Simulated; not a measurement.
# ZnSe (Stilleite, F-43m) under biaxial strain in the (111) plane

Aim: how do the optical modes of ZnSe (Stilleite, F-43m) shift and split under this strain?

Calculated with an electronic-structure code; DFT LDA, scalar-relativistic, plane waves, PAW; PAW set soft_1.

### Step 1. Set-up

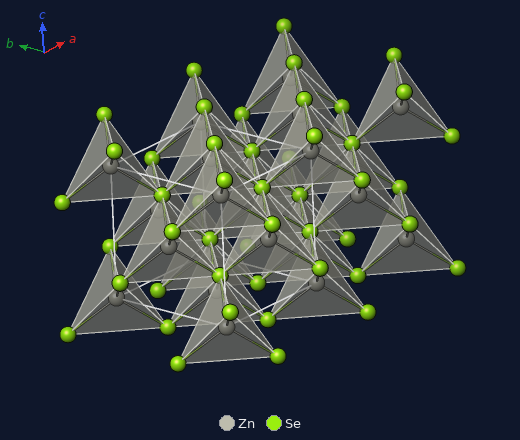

Start, viewed from a free direction; zinc light grey, selenium green. 2×1×1 cells are drawn. This picture shows the conventional cell, with its axes. Some periodic images of atoms are drawn too.

Structure file:

```cif
data_structure
_symmetry_space_group_name_H-M 'F-43m'
_symmetry_Int_Tables_number 216
_cell_length_a 5.6676
_cell_length_b 5.6676
_cell_length_c 5.6676
_cell_angle_alpha 90.000
_cell_angle_beta 90.000
_cell_angle_gamma 90.000
_cell_volume 182.05
loop_
_atom_site_label
_atom_site_type_symbol
_atom_site_symmetry_multiplicity
_atom_site_Wyckoff_symbol
_atom_site_fract_x
_atom_site_fract_y
_atom_site_fract_z
_atom_site_occupancy
Zn1 Zn 4 a 0.00000 0.00000 0.00000 1
Se1 Se 4 c 0.25000 0.25000 0.25000 1
```

### Step 2. Relaxation

Harmonic phonons are second derivatives at a point where the forces vanish, and they are wanted at zero stress, so atoms and cell are relaxed first.

Contents of input.yaml:

```yaml
crystal:
  lattice:
    - [0.0, 2.8338, 2.8338]
    - [2.8338, 0.0, 2.8338]
    - [2.8338, 2.8338, 0.0]
  atoms:
    - { symbol: Zn, position: [0.0, 0.0, 0.0] }
    - { symbol: Se, position: [0.75, 0.75, 0.75] }
kpoints:
  mp_grid: { grid: [8, 8, 8] }
hamiltonian:
  xc: lda
  pseudopotentials: { kind: paw, paw: { folder: soft_1 }, xc_functional: pbe }
scf:
  occupations: { method: gaussian, width: 0.02 }
output:
  forces: true
  stress: true
  eigenvalues: true
relax:
  adjacent_minimum: "off"
  f_tol: 0.005
  max_steps: 80
  cell: { stress_tol: 0.05 }
```

Started as:

```console
$ dft run input.yaml --threads 4 --pin off --max-ram 10240MiB --backend cpu --events-out ev --progress --plain --runs-dir out
```

Numbers of over 12 decimals in the logs are rounded to 6 here.

Log:

```text
Engine: dft, aarch64-unknown-linux-gnu
Pseudopotentials: kind: paw
Pseudopotential: Zn, paw, valence charge 12, recommended cutoff 420 eV (normal), soft_1/Zn.paw
Pseudopotential: Se, paw, valence charge 16, recommended cutoff 420 eV (normal), soft_1/Se.paw
Functional definition: SPW92
  exchange = slater_x
  correlation = pw_c
Crystal: 2 atoms, lattice volume = 45.513 Å³
Basis set: ecut = 420 eV, 893 PW (Γ)
Bands: 18, of which v1, the nominal top of the filled ones, is band 14 counted from 1 (13 counted from 0)
Symmetry: 24 space group operations
Space group: F-43m (ITA 216), of the structure as read, at distance tolerance 3.6e-5 Å
k-points: 29 of 512 (time reversal used)
Non-local potential: Zn, projectors of the file, l = 0: 2, l = 1: 2, l = 2: 3, l = 3: 1
Non-local potential: Se, projectors of the file, l = 0: 2, l = 1: 2, l = 2: 3, l = 3: 1
PAW form: soft (Blöchl's): semilocal exchange-correlation on the pseudo side does not see the compensation charge
PAW frozen core: Zn, regenerated for the run's functional, and the local potential with it (the file was generated under x = pbe(κ = 0.804, μ = 0.219515), c = pbe(β = 0.066725))
PAW frozen core: Se, regenerated for the run's functional, and the local potential with it (the file was generated under x = pbe(κ = 0.804, μ = 0.219515), c = pbe(β = 0.066725))
PAW one-centre angular grid: Zn, 590 points (default); XC on 64 Gauss nodes
PAW one-centre angular grid: Se, 590 points (default); XC on 64 Gauss nodes
Initial density: superposition of atomic densities (chi_scale 0.1, normalization cell, long waves kept (reshape's long-wave potential 0.00 eV rms))
Initial wavefunctions: pseudopotential atomic-orbital guess
Functional: x = slater, c = lda
SCF iter   1: F=—  HF=-8631.193117 eV  |F-HF|=—  |Δ(HF+E_count)|=         —  Δρ=5.91e-2  dr2=1.02e0  ethr=3.10e-3  ⟨swp⟩=6.0  Hψ=2823  notcnv=0
preconditioner: auto → none  [insulator: Δε(μ)=0.970 eV  Ē_g=12.766 eV  σ=0.020 eV  W_gap=1.00  n_scr=14 (ndim 8)  ℏωp=23.4 eV  f_vac=0.060  D(μ)=0.00/eV (n_scr^D=0)  ε∞_Penn≈4.3]
SCF iter   2: F=—  HF=-8630.931880 eV  |F-HF|=—  |Δ(HF+E_count)|=   2.61e-1  Δρ=2.61e-2  dr2=1.99e-1  ethr=3.10e-3  ⟨swp⟩=3.0  Hψ=1208  notcnv=0
SCF iter   3: F=—  HF=-8630.841630 eV  |F-HF|=—  |Δ(HF+E_count)|=   9.03e-2  Δρ=1.14e-2  dr2=3.08e-2  ethr=7.10e-4  ⟨swp⟩=2.1  Hψ=1096  notcnv=0
SCF iter   4: F=—  HF=-8630.833768 eV  |F-HF|=—  |Δ(HF+E_count)|=   7.86e-3  Δρ=2.82e-3  dr2=2.01e-3  ethr=1.10e-4  ⟨swp⟩=2.1  Hψ=1107  notcnv=0
SCF iter   5: F=—  HF=-8630.833979 eV  |F-HF|=—  |Δ(HF+E_count)|=   2.11e-4  Δρ=1.07e-3  dr2=3.38e-4  ethr=7.16e-6  ⟨swp⟩=2.0  Hψ=899  notcnv=0
SCF iter   6: F=—  HF=-8630.834059 eV  |F-HF|=—  |Δ(HF+E_count)|=   7.99e-5  Δρ=5.72e-5  dr2=1.14e-6  ethr=1.21e-6  ⟨swp⟩=2.4  Hψ=928  notcnv=0
SCF iter   7: F=—  HF=-8630.834059 eV  |F-HF|=—  |Δ(HF+E_count)|=   2.06e-7  Δρ=1.94e-5  dr2=1.51e-7  ethr=3.57e-10  ⟨swp⟩=6.7  Hψ=2964  notcnv=0
SCF iter   8: F=-8630.834059 eV  HF=-8630.834059 eV  |F-HF|=6.50e-9  |Δ(HF+E_count)|=   5.63e-8  Δρ=6.50e-6  dr2=9.93e-9  ethr=3.57e-10  ⟨swp⟩=4.5  Hψ=1749  notcnv=0
SCF 1 converged in 8 iterations: F = -8630.834059 eV  dr2 = 9.93e-9
  greatest PAW one-centre occupation: 1.000 electrons in one spin orbital (limit 2), on the Se atom at site 1 (counted from 0), in its partial waves of l = 2
relax step   1: F+E_penalty+E_count = -8630.83405861 eV  Δ(F+E_penalty+E_count) = +0.000e0 eV  max|allowed force component| = 1.272e-16 eV/Å  Δτ_max = 0.0000 Å  P = -3.400 GPa  Ω = 45.513 Å³  (8 SCF iters, dr2 threshold 1.00e-7 eV, accepted)
Crystal: 2 atoms, lattice volume = 43.679 Å³
Basis set: ecut = 420 eV, 869 PW (Γ)
Initial density: handed on by an earlier stage of this run
Initial wavefunctions: those handed on with the density
iter 1 solved again at ethr=3.73e-6 eV; its pass at ethr=3.10e-3 eV (dr2=1.04e-3 eV) is discarded
SCF iter   1: F=—  HF=-8630.859866 eV  |F-HF|=—  |Δ(HF+E_count)|=         —  Δρ=1.41e-3  dr2=1.03e-3  ethr=3.73e-6  ⟨swp⟩=2.7  Hψ=3471  notcnv=0
preconditioner: auto → none  [insulator: Δε(μ)=1.195 eV  Ē_g=12.093 eV  σ=0.020 eV  W_gap=1.00  n_scr=14 (ndim 8)  ℏωp=23.8 eV  f_vac=0.088  D(μ)=0.00/eV (n_scr^D=0)  ε∞_Penn≈4.9]
SCF iter   2: F=—  HF=-8630.859547 eV  |F-HF|=—  |Δ(HF+E_count)|=   3.19e-4  Δρ=7.16e-4  dr2=1.56e-4  ethr=3.67e-6  ⟨swp⟩=2.9  Hψ=862  notcnv=0
SCF iter   3: F=—  HF=-8630.859529 eV  |F-HF|=—  |Δ(HF+E_count)|=   1.81e-5  Δρ=5.16e-4  dr2=7.28e-5  ethr=5.59e-7  ⟨swp⟩=2.0  Hψ=756  notcnv=0
SCF iter   4: F=—  HF=-8630.859497 eV  |F-HF|=—  |Δ(HF+E_count)|=   3.15e-5  Δρ=8.28e-5  dr2=1.45e-6  ethr=2.60e-7  ⟨swp⟩=2.0  Hψ=754  notcnv=0
SCF iter   5: F=-8630.859497 eV  HF=-8630.859497 eV  |F-HF|=8.75e-9  |Δ(HF+E_count)|=   4.70e-8  Δρ=1.05e-5  dr2=3.86e-8  ethr=7.14e-10  ⟨swp⟩=6.1  Hψ=2492  notcnv=0
SCF 2 converged in 5 iterations: F = -8630.859497 eV  dr2 = 3.86e-8
relax step   2: F+E_penalty+E_count = -8630.85949722 eV  Δ(F+E_penalty+E_count) = -2.544e-2 eV  max|allowed force component| = 4.452e-17 eV/Å  Δτ_max = 0.0000 Å  P = -0.866 GPa  Ω = 43.679 Å³  energy of the carried Pulay correction = +4.408e-4 eV  (5 SCF iters, dr2 threshold 2.00e-7 eV, accepted)
Crystal: 2 atoms, lattice volume = 43.085 Å³
iter 1 solved again at ethr=5.19e-7 eV; its pass at ethr=3.10e-3 eV (dr2=1.45e-4 eV) is discarded
SCF iter   1: F=—  HF=-8630.861142 eV  |F-HF|=—  |Δ(HF+E_count)|=         —  Δρ=4.84e-4  dr2=1.14e-4  ethr=5.19e-7  ⟨swp⟩=3.4  Hψ=3406  notcnv=0
preconditioner: auto → none  [insulator: Δε(μ)=1.252 eV  Ē_g=12.155 eV  σ=0.020 eV  W_gap=1.00  n_scr=14 (ndim 8)  ℏωp=24.0 eV  f_vac=0.088  D(μ)=0.00/eV (n_scr^D=0)  ε∞_Penn≈4.9]
SCF iter   2: F=—  HF=-8630.861107 eV  |F-HF|=—  |Δ(HF+E_count)|=   3.46e-5  Δρ=2.38e-4  dr2=1.81e-5  ethr=4.09e-7  ⟨swp⟩=1.5  Hψ=649  notcnv=0
SCF iter   3: F=—  HF=-8630.861105 eV  |F-HF|=—  |Δ(HF+E_count)|=   2.39e-6  Δρ=1.59e-4  dr2=6.42e-6  ethr=6.46e-8  ⟨swp⟩=2.0  Hψ=769  notcnv=0
SCF iter   4: F=-8630.861102 eV  HF=-8630.861102 eV  |F-HF|=4.75e-8  |Δ(HF+E_count)|=   2.82e-6  Δρ=2.65e-5  dr2=1.59e-7  ethr=7.14e-10  ⟨swp⟩=4.3  Hψ=2694  notcnv=0
SCF 3 converged in 4 iterations: F = -8630.861102 eV  dr2 = 1.59e-7
relax step   3: F+E_penalty+E_count = -8630.86110187 eV  Δ(F+E_penalty+E_count) = -1.605e-3 eV  max|allowed force component| = 2.978e-17 eV/Å  Δτ_max = 0.0000 Å  P = +0.091 GPa  Ω = 43.085 Å³  energy of the carried Pulay correction = +5.874e-4 eV  (4 SCF iters, dr2 threshold 2.00e-7 eV, accepted)
[...]
relax step   4: F+E_penalty+E_count = -8630.86110361 eV  Δ(F+E_penalty+E_count) = -1.738e-6 eV  max|allowed force component| = 3.730e-17 eV/Å  Δτ_max = 0.0000 Å  P = -0.002 GPa  Ω = 43.141 Å³  energy of the carried Pulay correction = +5.735e-4 eV  (4 SCF iters, dr2 threshold 2.07e-8 eV, accepted)
Initial wavefunctions: pseudopotential atomic-orbital guess (no wavefunctions were taken with the density)
iter 1 solved again at ethr=1.11e-7 eV; its pass at ethr=3.10e-3 eV (dr2=3.11e-5 eV) is discarded
SCF iter   1: F=—  HF=-8630.860506 eV  |F-HF|=—  |Δ(HF+E_count)|=         —  Δρ=9.13e-5  dr2=1.14e-6  ethr=1.11e-7  ⟨swp⟩=3.4  Hψ=4457  notcnv=0
preconditioner: auto → none  [insulator: Δε(μ)=1.247 eV  Ē_g=12.143 eV  σ=0.020 eV  W_gap=1.00  n_scr=14 (ndim 8)  ℏωp=24.0 eV  f_vac=0.093  D(μ)=0.00/eV (n_scr^D=0)  ε∞_Penn≈4.9]
SCF iter   2: F=—  HF=-8630.860506 eV  |F-HF|=—  |Δ(HF+E_count)|=   5.16e-7  Δρ=1.08e-4  dr2=2.16e-6  ethr=4.08e-9  ⟨swp⟩=2.0  Hψ=913  notcnv=0
SCF iter   3: F=—  HF=-8630.860506 eV  |F-HF|=—  |Δ(HF+E_count)|=   7.07e-7  Δρ=8.26e-5  dr2=1.73e-6  ethr=4.08e-9  ⟨swp⟩=2.0  Hψ=756  notcnv=0
SCF iter   4: F=—  HF=-8630.860505 eV  |F-HF|=—  |Δ(HF+E_count)|=   8.98e-7  Δρ=5.17e-6  dr2=5.97e-9  ethr=4.08e-9  ⟨swp⟩=2.0  Hψ=754  notcnv=0
SCF iter   5: F=—  HF=-8630.860505 eV  |F-HF|=—  |Δ(HF+E_count)|=  9.48e-10  Δρ=1.27e-6  dr2=3.00e-10  ethr=2.13e-11  ⟨swp⟩=2.1  Hψ=777  notcnv=0
SCF iter   6: F=-8630.860505 eV  HF=-8630.860505 eV  |F-HF|=1.82e-12  |Δ(HF+E_count)|=  4.00e-11  Δρ=1.35e-7  dr2=3.17e-12  ethr=1.00e-12  ⟨swp⟩=4.7  Hψ=2725  notcnv=0
SCF 5 converged in 6 iterations: F = -8630.860505 eV  dr2 = 3.17e-12
relax step   5: F+E_penalty+E_count = -8630.86050545 eV  Δ(F+E_penalty+E_count) = +5.982e-4 eV  max|allowed force component| = 4.799e-17 eV/Å  Δτ_max = 0.0000 Å  P = -0.001 GPa  Ω = 43.141 Å³  stress off target by 1.32e-3 GPa  SCF on the basis re-selected at this cell (its energy is not comparable with the rows above)  (6 SCF iters)
basis re-selected at this cell: Δ(F+E_penalty+E_count) = +5.982e-4 eV, ΔP = +0.000 GPa vs the last step (what re-selecting the basis moved, of the pressure what is left beyond the Pulay correction that the steps carried, after the strain that the cell walked since its last selection, with what the two solves' SCF thresholds leave and, on support functions, any second-order correction that the steps lacked; it is no m [...]
SCF converged after 6 iterations
Free energy (F): -8630.860505 eV
Harris-Foulkes:  -8630.860505 eV  (|F-HF|=1.82e-12)
Internal energy: -8630.860505 eV  (E = F + TS)
E sigma→0 (E₀):  -8630.860505 eV
Fermi energy:    7.581289 eV
--- Per-component energies (eV) ---
  E_band       = -384.550066
  E_kinetic    = 260.690699
  E_local      = -4768.654483  (includes V_loc(G=0)·N_el)
  E_nonlocal   = 471.746360
  E_hartree    = 2205.772135
  E_xc         = -163.143351
  E_vxc        = -143.022940  (∫ρ·V_xc dr)
  E_paw        = -3871.107932  (= ΣΔE_a)
  E_vpaw       = -616.853433  (= ΣTr[D̂ρ^β])
  E_aug_tail   = -0.000619  (compensation charges beyond the density's cutoff)
  E_ewald      = -2769.937818
  E_core_change = 3.774503  (= ΣΔE_core)
  E_smearing   = -0.000000  (= −TS)
  E_closure    = -0.000000  (closes the sum)
  Σ components = -8630.860505   (vs F -8630.860505, Δ=0.00e0)
--- Forces (eV/Å), atoms counted from 1 ---
  atom   1  Zn    -0.00000000     0.00000000     0.00000000
  atom   2  Se     0.00000000     0.00000000    -0.00000000
  max |Σ_I F_I| component: 8.90e-17 eV/Å
--- Stress (GPa, compression-positive) ---
       -0.001325       0.000000       0.000000
        0.000000      -0.001325       0.000000
        0.000000       0.000000      -0.001325
  P = ⅓ Tr σ = -0.0013 GPa (-0.013 kbar)
--- Band table (eV; the first three rows and the last of 29) ---
  k-point 0: bands = [... 10 lower, 0.5018, 6.9580, 6.9580, 6.9580, 8.2043, 12.6540, 12.6540, 12.6540]
  k-point 1: bands = [... 10 lower, 0.5000, 5.5432, 6.7882, 6.7882, 9.2300, 12.6069, 12.9272, 12.9272]
  k-point 2: bands = [... 10 lower, 0.5015, 3.7030, 6.4295, 6.4295, 9.6493, 13.3241, 13.3241, 13.5120]
  k-point 28: bands = [... 10 lower, 0.8476, 1.9407, 3.9332, 4.0000, 12.3062, 12.6439, 13.8860, 14.5191]
--- Relaxed structure (4 steps of the walk, 4 accepted, 1 SCFs on fresh bases) ---
  F+E_penalty+E_count = -8630.86050545 eV   max|allowed force component| = 4.799e-17 eV/Å   (the final SCF, on the basis selected at the relaxed cell)
  cell:  # Å, volume = 43.1406 Å³
    - [0, 2.783675, 2.783675]
    - [2.783675, 0, 2.783675]
    - [2.783675, 2.783675, 0]
  atoms:
    - { symbol: Zn, position: [0, 0, 0] }
    - { symbol: Se, position: [0.75, 0.75, 0.75] }
```

The job ended after 3.3 s (4 threads of Arm Neoverse V2, shared host; peak memory 0.35 GiB).

Step by step:

```csv
step,energy less that of the first step (eV),largest force component (eV/Å),pressure (GPa),volume (Å³)
1,0.0000,0.0000,-3.40,45.51
2,-0.0254,0.0000,-0.87,43.68
3,-0.0270,0.0000,0.09,43.08
4,-0.0270,0.0000,0.00,43.14
5*,-0.0264,0.0000,0.00,43.14
```

Relaxation steps marked * repeat the geometry before them on a plane-wave basis chosen anew for their cell, so energy and pressure can jump there.

The run keeps the 24 symmetry operations that it works with, so distortions that break them were not tested.

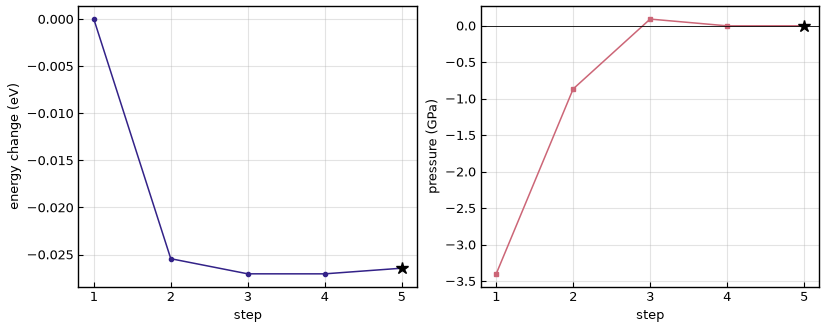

Energy and pressure along the relaxation. Stars mark steps on a basis chosen anew.

```csv
"conventional cell, symmetrised",before,after,change
a (Å),5.668,5.567,-1.8 %
b (Å),5.668,5.567,-1.8 %
c (Å),5.668,5.567,-1.8 %
volume (Å³/atom),22.76,21.57,-5.2 %
```

The relaxed structure:

```xyz
2
Lattice="0.0000 2.7837 2.7837 2.7837 0.0000 2.7837 2.7837 2.7837 0.0000" Properties=species:S:1:pos:R:3 pbc="T T T"
Zn    0.0000    0.0000    0.0000
Se    4.1755    4.1755    4.1755
```

Numbers from this step:

| Property | Result |
| --- | --- |
| pressure | -0.001325 GPa |
| gap on the k-mesh | 1.246 eV |
| volume per atom | 21.57 Å³ |

In this step the volume went from 22.76 to 21.57 Å³/atom.

### Step 3. Tight relaxation

A first tight relaxation and response on 8×8×8 k points, not shown, drew a warning on the mesh, so the tight relaxation is repeated on 12×12×12 points.

input.yaml, the sections that differ from step 2:

```yaml
crystal:
  lattice:
    - [0.0, 2.7836754256, 2.7836754256]
    - [2.7836754256, 0.0, 2.7836754256]
    - [2.7836754256, 2.7836754256, 0.0]
  atoms:
    - { symbol: Zn, position: [0.0, 0.0, 0.0] }
    - { symbol: Se, position: [0.75, 0.75, 0.75] }
kpoints:
  mp_grid: { grid: [12, 12, 12] }
scf:
  occupations: { method: fixed }
relax:
  adjacent_minimum: "off"
  f_tol: 0.001
  max_steps: 60
  cell: { stress_tol: 0.01 }
# hamiltonian, output: as in step 2
```

Log:

```text
[...]
Crystal: 2 atoms, lattice volume = 43.141 Å³
Basis set: ecut = 420 eV, 869 PW (Γ)
Bands: 18, of which v1, the nominal top of the filled ones, is band 14 counted from 1 (13 counted from 0)
Symmetry: 24 space group operations
[...]
k-points: 72 of 1728 (time reversal used)
[...]
k-point 71: bands = [... 10 lower, 0.8476, 1.9404, 3.9327, 3.9994, 12.3058, 12.6434, 13.8858, 14.5188]
--- Relaxed structure (1 steps of the walk, 1 accepted, 1 SCFs on fresh bases) ---
[...]
cell:  # Å, volume = 43.1406 Å³
    - [0.0, 2.7836754256, 2.7836754256]
    - [2.7836754256, 0.0, 2.7836754256]
    - [2.7836754256, 2.7836754256, 0.0]
  atoms:
    - { symbol: Zn, position: [0.0, 0.0, 0.0] }
    - { symbol: Se, position: [0.750000, 0.750000, 0.750000] }
[key lines of the parts left out:]
SCF converged after 6 iterations
Free energy (F): -8630.861497 eV
Fermi energy:    6.957139 eV
P = ⅓ Tr σ = -0.0024 GPa (-0.024 kbar)
```

The job ended after 3.2 s (4 threads; peak memory 0.39 GiB; 12 s of CPU time).

Little changed from the start: no atom moved by 0.005 Å and no cell edge by 0.1 %.

This step gave:

| Item | Value |
| --- | --- |
| pressure | -0.002380 GPa |
| gap on the k-mesh | 1.247 eV |

The forces vanish by symmetry and the pressure is -0.002 GPa, within the tolerances set. The cell now holds 21.57 Å³/atom.

(Continued in part 2 of 3.)

[Logs are printed without paths, hosts, clocks, repeated set-up lines and the standing remarks that a program may print on its own settings, such as how far it seeks lower states.]

[Hosts, paths, dates, database ids (printed as entryN), source tags and the programs' standing remarks are cut or masked in the printed files.]
